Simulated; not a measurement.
**MnO2: density, localisation and related maps**

```
Mn O
1.0
     4.43485    0.00000    0.00000
     0.00000    4.43485    0.00000
     0.00000    0.00000    2.87116
Mn O
2 4
Cartesian
  2.2174 2.2174 1.4356
  0.0000 0.0000 0.0000
  3.5710 0.8638 1.4356
  3.0812 3.0812 0.0000
  0.8638 3.5710 1.4356
  1.3536 1.3536 0.0000
```

Space group P4₂/mnm; a structure from a database of computed crystals, not necessarily the ambient phase; computed pressure about 2 GPa in this cell; the SCF solution may not be the lowest one; the program warned that another magnetic order may lie lower; spin-polarised.

All numbers below come from Kohn-Sham DFT of a periodic cell, PBE, built-in PAW.

In a PAW calculation such maps are meaningful between the atoms, not at the nuclei.

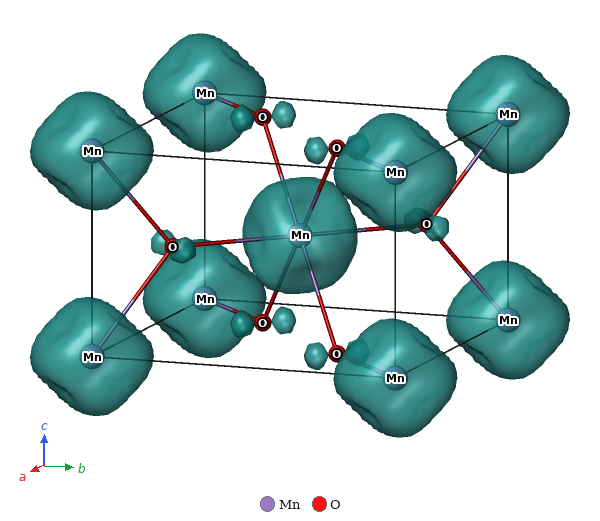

Figure 1. Isosurfaces of the spin density at +0.3 (teal) and −0.3 e/Å³ (pink), seen slightly off an axis. Sticks mark near contacts.

Which atoms carry the moments, and with what signs?

The spin density sits on Mn: +2.4 μB (×2) in one cell of 6 atoms, with smaller moments on O (up to +0.10 μB): parallel moments (a ferromagnetic arrangement) in this solution. The cell of the calculation (6 atoms) carries 6.0 μB of net spin moment. Only one sign reaches the isovalue.

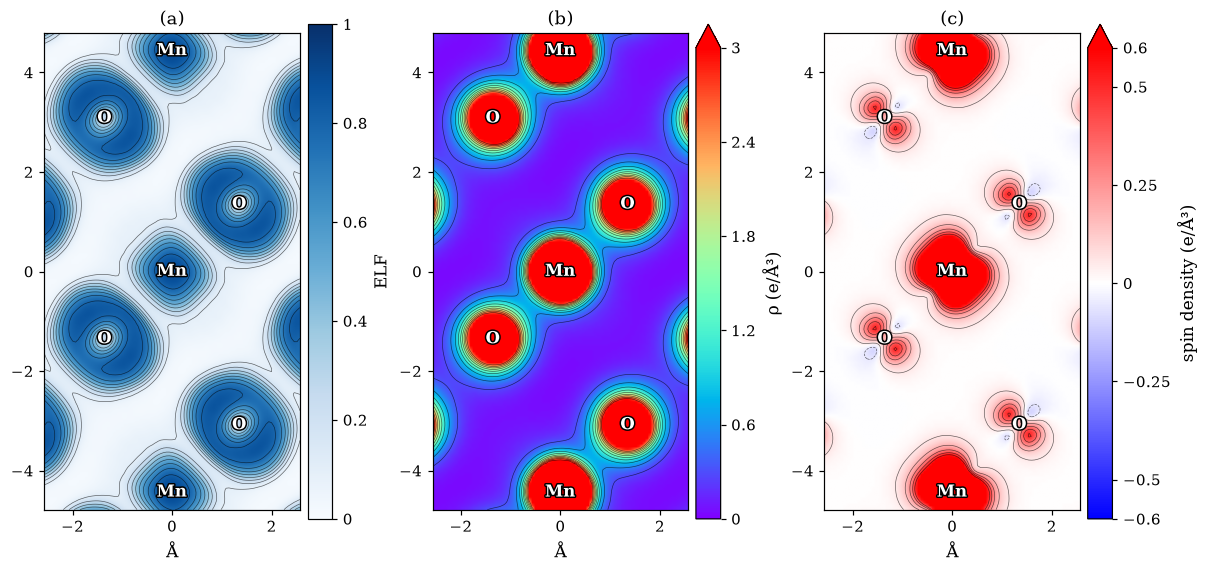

Figure 2. (a) ELF; (b) valence pseudo-density; (c) spin density (up minus down) on the (001) plane of the conventional cell.

What do the fields say about this system?

- The section cuts through Mn and O sites.
- Mn–O (1.91 Å): the density is about 0.74 e/Å³ at the midpoint; the ELF peaks at about 0.85 in the valence shell of O, 0.6 Å from its nucleus, and is about 0.25 at the midpoint; no localised pair shows between them.
- Between the atoms the lowest density in this plane is 0.04 e/Å³.
- The features right at Mn lie inside the PAW spheres, where the map follows smoothed inner orbitals and isn't to be read closely.

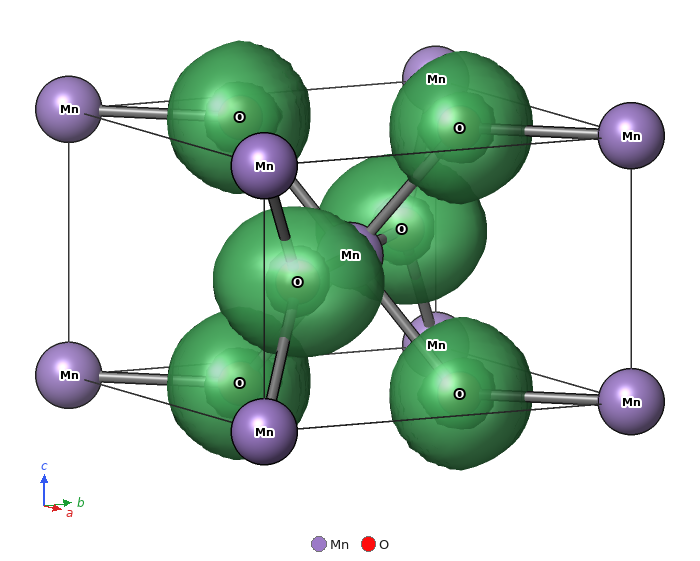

Figure 3. Isosurface of the ELF at 0.7 (green), seen at an oblique angle. Core shells and regions of very low density are left out. Sticks mark near contacts.

Where are the electrons localised?

The surface consists of four regions wrapped around O (the valence shell of each), counted in one cell of 6 atoms. Any copies at cell faces, edges or corners count once. Profiles from the grid: Mn–O (1.89 Å): the ELF peaks at about 0.80 in the valence shell of O, 0.6 Å from its nucleus, and is about 0.25 at the midpoint; no shared electron pair shows on this line.

Timing: the PBE cell relaxation behind this (6 atoms in its input) took 22 s (wall time) on 2 threads of Arm Neoverse V2, with a peak memory of 0.39 GiB. The command was `dft run input.yaml --threads 2 --pin off --max-ram 5632MiB --backend cpu --events-out ev --progress --plain --runs-dir out`. The host was shared, and the program was a development build.
